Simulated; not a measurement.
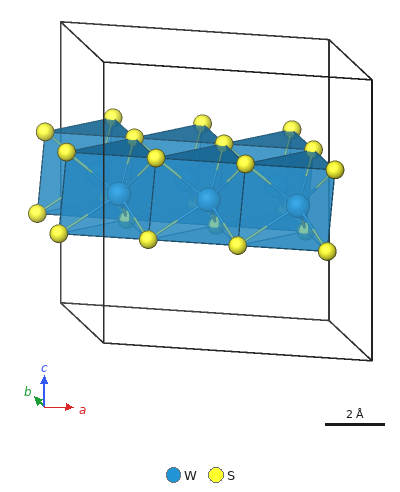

Fig. 1: The input geometry (polyhedral view of the 3 × 2 repeat of the cell, with the vacuum cut short, seen slightly off an axis; polyhedra are completed across the faces of the cell).

# Run report: WS2, single-point calculation

System: WS2 (P1, 3 atoms in the cell).
Method: DFT LDA, scalar-relativistic, plane waves, PAW, no spin polarisation.

The structure derives from a Materials Project entry. It belongs to a series of runs on one base structure; here: atom 2 (S) moved by (-0.300, +0.300) A along [1 1 0] and z. Figures and captions count atoms from 1; the log counts them from 0 in places.

Input file
```yaml
crystal:
  lattice:
    - [3.1835163552, 0.0, 0.0]
    - [-1.5917581776, 2.7570060369, 0.0]
    - [0.0, 0.0, 16.95057789]
  atoms:
    - { symbol: W, position: [0.3333333333, 0.6666666667, 0.0] }
    - { symbol: S, position: [0.5615607133, 0.2563904353, 0.9256980016] }
    - { symbol: S, position: [0.6666666667, 0.3333333333, 0.09200051] }
basis:
  ecutwfc: 420
kpoints:
  mp_grid: { grid: [12, 12, 2] }
hamiltonian:
  xc: lda
scf:
  occupations: { method: gaussian, width: 0.05 }
output:
  forces: true
  stress: true
  eigenvalues: true
  write_density: true
  write_potential: true
  elf: true
  volumetric_format: npy
```

Machine: 1 thread of Intel Xeon @ 2.70GHz, 189 GiB of memory available, shared host.

Launched with:
```bash
dft run input.yaml --threads 1 --pin off --max-ram 2560MiB --backend cpu --events-out ev --progress --plain --runs-dir out
```

Log
```
Engine: dft, x86_64-unknown-linux-gnu
Pseudopotentials: kind: paw
Pseudopotential: W, paw, valence charge 14, recommended cutoff 420 eV (normal), W.paw
Pseudopotential: S, paw, valence charge 6, recommended cutoff 420 eV (normal), S.paw
Functional definition: SPW92
  exchange = slater_x
  correlation = pw_c
Crystal: 3 atoms, lattice volume = 148.775 Å³
Basis set: ecut = 420 eV, 2937 PW (Γ)
Bands: 17, of which v1, the nominal top of the filled ones, is band 13 counted from 1 (12 counted from 0)
Symmetry: 1 space group operations
Space group: P1 (ITA 1), of the structure as read, at distance tolerance 5.3e-5 Å
k-points: 148 of 288 (time reversal used)
Non-local potential: W, projectors of the file, l = 0: 3, l = 1: 2, l = 2: 2, l = 3: 1
Non-local potential: S, projectors of the file, l = 0: 2, l = 1: 2, l = 2: 2
PAW form: soft (Blöchl's): semilocal exchange-correlation on the pseudo side does not see the compensation charge
PAW frozen core: W, regenerated for the run's functional, and the local potential with it (the file was generated under x = pbe(κ = 0.804, μ = 0.2195149727645171), c = pbe(β = 0.06672455060314922))
PAW frozen core: S, regenerated for the run's functional, and the local potential with it (the file was generated under x = pbe(κ = 0.804, μ = 0.2195149727645171), c = pbe(β = 0.06672455060314922))
PAW one-centre angular grid: W, 590 points (default); XC on 64 Gauss nodes
PAW one-centre angular grid: S, 110 points (default); XC on 64 Gauss nodes
Initial density: superposition of atomic densities (neutral atoms: chi_scale 0, normalization atom), corrected by the library's trained network
Initial wavefunctions: pseudopotential atomic-orbital guess
Functional: x = slater, c = lda
SCF iter   1: F=—  HF=-11869.955670 eV  |F-HF|=—  |Δ(HF+E_count)|=         —  Δρ=7.37e-3  dr2=2.82e-1  ethr=1.77e-3  ⟨swp⟩=10.3  Hψ=20118  notcnv=0
preconditioner: auto → LDOS  [metal: Δε(μ)=0.048 eV  Ē_g=9.092 eV  σ=0.050 eV  W_gap=0.50  n_scr=10 (ndim 8)  ℏωp=12.9 eV  f_vac=0.627  D(μ)=0.40/eV (n_scr^D=2)  β→1.0]
SCF iter   2: F=—  HF=-11870.440082 eV  |F-HF|=—  |Δ(HF+E_count)|=   4.84e-1  Δρ=1.99e-2  dr2=3.84e0  ethr=1.08e-3  ⟨swp⟩=5.0  Hψ=7893  notcnv=0  recentre
preconditioner: auto → none  [insulator: Δε(μ)=0.204 eV  Ē_g=9.331 eV  σ=0.050 eV  W_gap=1.00  n_scr=10 (ndim 8)  ℏωp=12.9 eV  f_vac=0.625  D(μ)=0.01/eV (n_scr^D=0)  ε∞_Penn≈2.9  β→0.5]
SCF iter   3: F=—  HF=-11869.920733 eV  |F-HF|=—  |Δ(HF+E_count)|=   5.19e-1  Δρ=2.72e-3  dr2=1.84e-2  ethr=1.08e-3  ⟨swp⟩=4.3  Hψ=6589  notcnv=0
SCF iter   4: F=—  HF=-11869.920489 eV  |F-HF|=—  |Δ(HF+E_count)|=   2.43e-4  Δρ=1.58e-3  dr2=5.90e-3  ethr=7.08e-5  ⟨swp⟩=2.6  Hψ=4927  notcnv=0
SCF iter   5: F=—  HF=-11869.920374 eV  |F-HF|=—  |Δ(HF+E_count)|=   1.15e-4  Δρ=4.65e-4  dr2=5.52e-4  ethr=2.27e-5  ⟨swp⟩=2.5  Hψ=3487  notcnv=0
SCF iter   6: F=—  HF=-11869.920397 eV  |F-HF|=—  |Δ(HF+E_count)|=   2.26e-5  Δρ=1.85e-4  dr2=7.08e-5  ethr=2.12e-6  ⟨swp⟩=2.6  Hψ=3828  notcnv=0
SCF iter   7: F=—  HF=-11869.920356 eV  |F-HF|=—  |Δ(HF+E_count)|=   4.06e-5  Δρ=6.30e-5  dr2=1.06e-5  ethr=2.72e-7  ⟨swp⟩=2.2  Hψ=3566  notcnv=0
SCF iter   8: F=—  HF=-11869.920358 eV  |F-HF|=—  |Δ(HF+E_count)|=   1.68e-6  Δρ=1.60e-5  dr2=6.88e-7  ethr=4.08e-8  ⟨swp⟩=1.9  Hψ=3250  notcnv=0
SCF iter   9: F=-11869.920358 eV  HF=-11869.920358 eV  |F-HF|=4.85e-9  |Δ(HF+E_count)|=   1.36e-7  Δρ=2.58e-6  dr2=5.12e-9  ethr=3.85e-10  ⟨swp⟩=12.1  Hψ=25217  notcnv=0
SCF 1 converged in 9 iterations: F = -11869.920358 eV  dr2 = 5.12e-9
  greatest PAW one-centre occupation: 1.000 electrons in one spin orbital (limit 2), on the W atom at site 0 (counted from 0), in its partial waves of l = 0
WARN: The output density's exchange-correlation potential varies sharply where the density is thin. Do not read a vacuum level from v_tot or v_xc, or from such a field of the output density. On a cell that repeats whose density bears no net charge and no dipole along the vacuum's axis use v_es (v_loc + v_h of the components); under efield.dipole_correction with no amplitude use v_es + v_field, which holds any external_charges[].barrier, or the levels of the report's work_function block, which leave it out; under a non-zero efield.amplitude the vacuum is tilted and has no level; on a cell that repeats and bears such a dipole with no correction it is tilted too, and efield.dipole_correction with no amplitude gives each side of its ramp a level where efield: is served; in a cell that repeats whose density bears a net charge (total_charge, or a fill off its count) it is curved and has none; of a slab under crystal.periodic whose density bears no net charge use v_es, which has a level on each side, short of where the two are joined; of another it falls or rises all the way out and has none; of a slab beside external_charges read slab_vacuum_level instead, which it has where they leave it neutral. The grid or the basis barely resolves most such structure, and the values can differ between equally converged runs; as a rule a tighter scf.convergence.dr2_threshold does not remove it. Where the density itself ripples (under the LDA too) a higher basis.ecutwfc lessens it. The files hold the spikes' plane waves up to the density's cutoff. Files: v_tot_of_output_density and the like, and their columns of v_z.tsv (output.write_potential); v_xc_of_output_density and the like, and their columns of v_comp_z.tsv (output.write_potential_components). Measured: with its Gaussian average of σ = 0.25 Å subtracted twice, the exchange-correlation potential is over 0.1 eV at 39 of the grid points where the equally averaged density (valence and model cores) is under 1e-3 e/Å³, and 0.191 eV at the most among them, at an averaged density of 1.4e-5 e/Å³. The input density's (outcome.potential() and, of a run that writes arrays, v_tot and v_xc) is over 0.1 eV, so measured, at 43 points of its own thin density, 0.192 eV at the most. See output.write_potential in the manual, Limitations
SCF converged after 9 iterations
Free energy (F): -11869.920358 eV
Harris-Foulkes:  -11869.920358 eV  (|F-HF|=4.85e-9)
Internal energy: -11869.920103 eV  (E = F + TS)
E sigma→0 (E₀):  -11869.920230 eV
Entropy (-TS):   -0.000255 eV (-0.085 meV/atom)
Fermi energy:    0.966620 eV
--- Per-component energies (eV) ---
  E_band       = -480.303922
  E_kinetic    = 679.399485
  E_local      = -12947.629787  (includes V_loc(G=0)·N_el)
  E_nonlocal   = 66.699360
  E_hartree    = 6141.930226
  E_xc         = -462.051116
  E_vxc        = -420.101606  (∫ρ·V_xc dr)
  E_paw        = -9448.461625  (= ΣΔE_a)
  E_vpaw       = -142.529539  (= ΣTr[D̂ρ^β])
  E_aug_tail   = -0.000062  (compensation charges beyond the density's cutoff)
  E_ewald      = 4099.603868
  E_core_change = 0.589548  (= ΣΔE_core)
  E_smearing   = -0.000255  (= −TS)
  E_closure    = -0.000000  (closes the sum)
  Σ components = -11869.920358   (vs F -11869.920358, Δ=0.00e0)
--- Forces (eV/Å), atoms counted from 1 ---
  atom   1  W     -2.72897776    -4.29534760     7.52539776
  atom   2  S      2.49178817     4.25546538    -8.07751609
  atom   3  S      0.23718879     0.03987857     0.55252262
  max |Σ_I F_I| component: 4.04e-4 eV/Å
--- Stress (GPa, compression-positive) ---
        1.515107      -3.405900      -2.981362
       -3.405900       8.148442      -5.704861
       -2.981362      -5.704861      11.883709
  P = ⅓ Tr σ = 7.1824 GPa (71.824 kbar)
--- Band table (eV; the first three rows and the last of 148) ---
  k-point 0: bands = ["-73.8362", "-38.2802", "-38.1726", "-38.0169", "-15.4857", "-13.0128", "-6.7816", "-4.3580", "-4.3488", "-2.7160", "-1.8636", "-1.4252", "0.9247", "1.7057", "2.4407", "3.4005", "4.5280"]
  k-point 1: bands = ["-73.8362", "-38.2802", "-38.1726", "-38.0169", "-15.4857", "-13.0128", "-6.7816", "-4.3580", "-4.3488", "-2.7160", "-1.8636", "-1.4252", "0.9247", "1.7057", "2.4407", "3.4005", "4.5281"]
  k-point 2: bands = ["-73.8349", "-38.2902", "-38.1829", "-38.0254", "-15.3546", "-12.9954", "-6.6504", "-4.5657", "-4.2643", "-2.9692", "-1.8801", "-1.4785", "0.6569", "1.9729", "2.3040", "3.4390", "4.4248"]
  k-point 147: bands = ["-73.8175", "-38.5699", "-38.1978", "-38.1100", "-13.3045", "-12.5589", "-7.0856", "-5.3398", "-4.8727", "-3.7673", "-1.9975", "-1.8208", "-0.5576", "2.1298", "2.9220", "3.3607", "5.3968"]
```

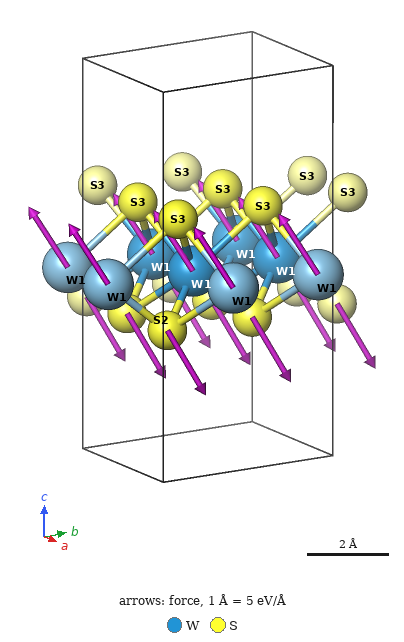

Fig. 2: Forces on the atoms as pink arrows (ball-and-stick view of the 2 × 2 repeat of the cell, with the vacuum cut short, seen slightly off an axis; neighbours outside the cell are drawn fainter; atoms are numbered from 1 in the order of the input); the smallest are left out. The largest act on S2 (9.46 eV/Å); W1 (9.08 eV/Å). The geometry is not a stationary point of this energy.

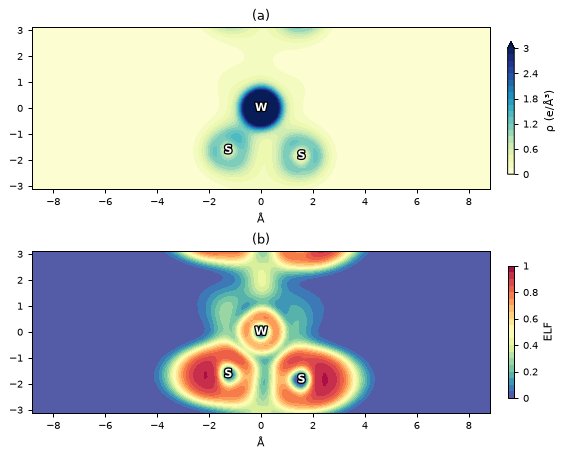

Fig. 3: (a) valence pseudo-density; (b) ELF on the (110) plane of the conventional cell. Atoms in the plane: W and S. W–S (2.07 Å): the density is about 1.2 e/Å³ at the midpoint; the ELF is about 0.50 at the midpoint. The density dies away to nearly zero in the voids. The strong features right at W lie inside the PAW spheres (semicore, d or f shells) and say nothing about bonding. In a PAW calculation such maps are meaningful between the atoms, not at the nuclei.

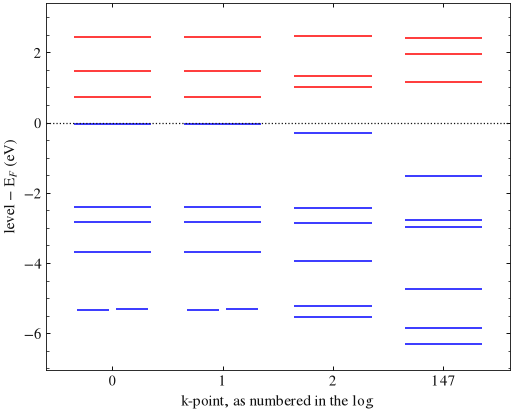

Fig. 4: Kohn–Sham levels near the Fermi level (dotted) at the few k-points that the log prints; levels within 0.02 eV of each other stand side by side. Among these points the highest filled and lowest empty levels are 0.78 eV apart; the gap on the full mesh, 0.09 eV, has an edge at a point that isn't printed.

Results in brief

- outcome: converged
- space group (tolerance 0.01 Å): P1 (1)
- electrons treated: 26
- free energy: −11869.9204 eV
- Fermi energy: 0.967 eV
- gap on the k-point mesh: 0.09 eV
- pressure: 7.18 GPa
- largest force (length of the vector): 9.464 eV/Å
- wall time: 47 s
- peak memory: 0.59 GiB

Warnings of the run: the exchange-correlation potential is rough where the density is thin. Spin–orbit coupling is left out, which matters for W.
